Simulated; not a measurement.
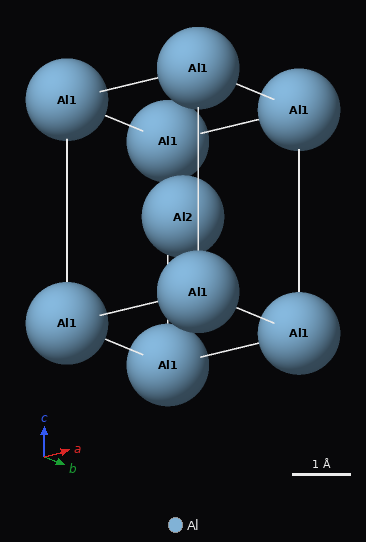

The structure as given in the input (spheres-only view of the reduced cell, seen at an oblique angle; atoms are numbered from 1 in the order of the input).

**Al: single-point calculation**

Al (C2/m, 2 atoms in the cell), computed with DFT PBE, scalar-relativistic, plane waves, PAW, no spin polarisation.

The structure derives from an entry of the Crystallography Open Database. It belongs to a series of runs on one base structure; here: band edges of the strained film's bulk. Figures and captions count atoms from 1; the log counts them from 0 in places.

**The input**
```yaml
crystal:
  lattice:
    - [4.0625588729, 0.0, 0.018360506]
    - [0.0, 4.0626003623, 0.0]
    - [-2.0222080896, 0.0, 2.0114602021]
  atoms:
    - { symbol: Al, position: [0.0, 0.0, 0.0] }
    - { symbol: Al, position: [0.5, 0.5, 0.0] }
basis:
  ecutwfc: 420
kpoints:
  mp_grid: { grid: [9, 9, 17] }
hamiltonian:
  xc: pbe
scf:
  occupations: { method: gaussian, width: 0.1 }
output:
  forces: true
  stress: true
  eigenvalues: true
```

Machine: 4 threads of Intel Xeon (Granite Rapids), 32 GiB of memory available, shared host.

Launch command:
```bash
dft run input.yaml --threads 4 --pin off --max-ram 10240MiB --backend cpu --events-out ev --progress --plain --runs-dir out
```

**Log**
```
Engine: dft, x86_64-unknown-linux-gnu
Pseudopotentials: kind: paw
Pseudopotential: Al, paw, valence charge 3, recommended cutoff 420 eV (normal), Al.paw
Functional definition: PBE
  parameter kappa = 0.804
  parameter beta = 0.06672455060314922
  exchange = pbe_x(kappa = kappa, mu = beta*pi^2/3)
  correlation = pbe_c(beta = beta)
Crystal: 2 atoms, lattice volume = 33.349 Å³
Basis set: ecut = 420 eV, 669 PW (Γ), exchange–correlation on 60×60×40 points (8 copies of the dense FFT grid, shifted against one another)
Bands: 7, of which v1, the nominal top of the filled ones, is band 3 counted from 1 (2 counted from 0)
Symmetry: 8 space group operations
Space group: C2/m (ITA 12), of the structure as read, at distance tolerance 3.2e-5 Å
k-points: 385 of 1377
Non-local potential: Al, projectors of the file, l = 0: 2, l = 1: 2, l = 2: 1
PAW form: soft (Blöchl's): semilocal exchange-correlation on the pseudo side does not see the compensation charge
PAW one-centre angular grid: Al, 110 points (default); XC on 64 Gauss nodes
Initial density: superposition of atomic densities (neutral atoms: chi_scale 0, normalization atom), corrected by the library's trained network
Initial wavefunctions: pseudopotential atomic-orbital guess
Functional: x = pbe(κ = 0.804, μ = 0.2195149727645171), c = pbe(β = 0.06672455060314922)
SCF iter   1: F=—  HF=-1075.003000 eV  |F-HF|=—  |Δ(HF+E_count)|=         —  Δρ=5.22e-4  dr2=4.27e-5  ethr=1.77e-3  ⟨swp⟩=5.0  Hψ=21286  notcnv=0
preconditioner: auto → none  [metal: Δε(μ)=0.013 eV  Ē_g=8.924 eV  σ=0.100 eV  W_gap=0.07  n_scr=2 (ndim 8)  ℏωp=15.8 eV  f_vac=0.000  D(μ)=0.75/eV (n_scr^D=2)  sad-step TF]
SCF iter   2: F=—  HF=-1075.003088 eV  |F-HF|=—  |Δ(HF+E_count)|=   8.78e-5  Δρ=3.04e-4  dr2=1.60e-5  ethr=7.12e-7  ⟨swp⟩=1.8  Hψ=6265  notcnv=0
iter 3 did not close the SCF: its close was put off for the readings that it lacked (scf_convergence_deferred on its scf_iter line)
SCF iter   3: F=-1075.003108 eV  HF=-1075.003108 eV  |F-HF|=1.45e-8  |Δ(HF+E_count)|=   1.96e-5  Δρ=1.85e-5  dr2=9.74e-8  ethr=2.67e-7  ⟨swp⟩=1.2  Hψ=2812  notcnv=0
iter 4 did not close the SCF: its close was put off for the readings that it lacked (scf_convergence_deferred on its scf_iter line)
SCF iter   4: F=-1075.003107 eV  HF=-1075.003107 eV  |F-HF|=9.45e-10  |Δ(HF+E_count)|=   2.10e-8  Δρ=3.00e-6  dr2=1.96e-9  ethr=1.62e-9  ⟨swp⟩=2.1  Hψ=3764  notcnv=0
iter 5 did not close the SCF: its close was put off for the readings that it lacked (scf_convergence_deferred on its scf_iter line)
SCF iter   5: F=-1075.003107 eV  HF=-1075.003107 eV  |F-HF|=1.36e-12  |Δ(HF+E_count)|=   1.08e-9  Δρ=2.90e-7  dr2=2.18e-11  ethr=3.27e-11  ⟨swp⟩=2.0  Hψ=3783  notcnv=0
SCF iter   6: F=-1075.003107 eV  HF=-1075.003107 eV  |F-HF|=2.27e-13  |Δ(HF+E_count)|=    0.00e0  Δρ=3.15e-8  dr2=3.22e-13  ethr=1.00e-12  ⟨swp⟩=1.4  Hψ=7267  notcnv=0
SCF 1 converged in 6 iterations: F = -1075.003107 eV  dr2 = 3.22e-13
  greatest PAW one-centre occupation: 0.446 electrons in one spin orbital (limit 2), on the Al atom at site 1 (counted from 0), in its partial waves of l = 0
```

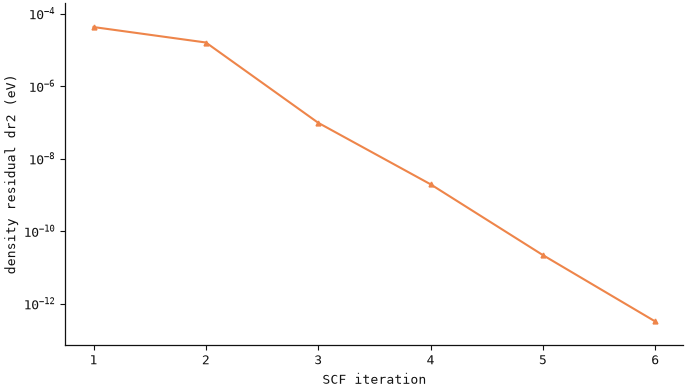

Convergence of the self-consistent field: density residual dr2 against the SCF iteration. The residual falls at every step.

```
SCF converged after 6 iterations
Free energy (F): -1075.003107 eV
Harris-Foulkes:  -1075.003107 eV  (|F-HF|=2.27e-13)
Internal energy: -1074.999354 eV  (E = F + TS)
E sigma→0 (E₀):  -1075.001231 eV
Entropy (-TS):   -0.003754 eV (-1.877 meV/atom)
Fermi energy:    7.837498 eV
--- Per-component energies (eV) ---
  E_band       = 20.660784
  E_kinetic    = 45.217693
  E_local      = 19.458341  (includes V_loc(G=0)·N_el)
  E_nonlocal   = 20.593719
  E_hartree    = 0.205983
  E_xc         = -79.324361
  E_vxc        = -57.732325  (∫ρ·V_xc dr)
  E_paw        = -934.636857  (= ΣΔE_a)
  E_vpaw       = -7.288607  (= ΣTr[D̂ρ^β])
  E_aug_tail   = -0.000004  (compensation charges beyond the density's cutoff)
  E_ewald      = -146.513868
  E_smearing   = -0.003754  (= −TS)
  E_closure    = 0.000000  (closes the sum)
  Σ components = -1075.003107   (vs F -1075.003107, Δ=0.00e0)
--- Forces (eV/Å), atoms counted from 1 ---
  atom   1  Al     0.00000000     0.00000000    -0.00000000
  atom   2  Al    -0.00000000     0.00000000    -0.00000000
  max |Σ_I F_I| component: 5.42e-31 eV/Å
--- Stress (GPa, compression-positive) ---
       -0.722251       0.000000       0.006439
        0.000000      -1.656861       0.000000
        0.006439       0.000000      -0.005619
  P = ⅓ Tr σ = -0.7949 GPa (-7.949 kbar)
--- Band table (eV; the first three rows and the last of 385) ---
  k-point 0: bands = ["-3.2195", "4.9167", "6.1965", "13.0723", "13.2552", "13.5798", "16.8282"]
  k-point 1: bands = ["-3.0941", "5.0316", "6.3181", "11.3845", "12.6206", "15.3385", "17.8071"]
  k-point 2: bands = ["-2.7187", "5.3760", "6.6792", "9.7739", "11.2512", "17.6333", "17.7469"]
  k-point 384: bands = ["1.1981", "2.1605", "5.1266", "6.0668", "16.2194", "16.9599", "17.0421"]
```

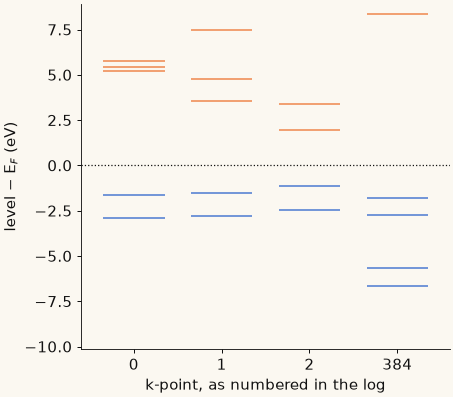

Kohn–Sham levels near the Fermi level (dotted) at the few k-points that the log prints; levels within 0.02 eV of each other stand side by side. The system is metallic on the full mesh.

**Key numbers**

| quantity | value |
| --- | --- |
| outcome | converged |
| space group (tolerance 0.01 Å) | C2/m (12) |
| electrons treated | 6 |
| free energy | −1075.0031 eV |
| Fermi energy | 7.837 eV |
| gap on the k-point mesh | none (metallic) |
| pressure | −0.79 GPa |
| largest force (length of the vector) | under 0.001 eV/Å |
| wall time | 0.81 s (CPU time 2.7 s) |
| peak memory | 0.44 GiB |
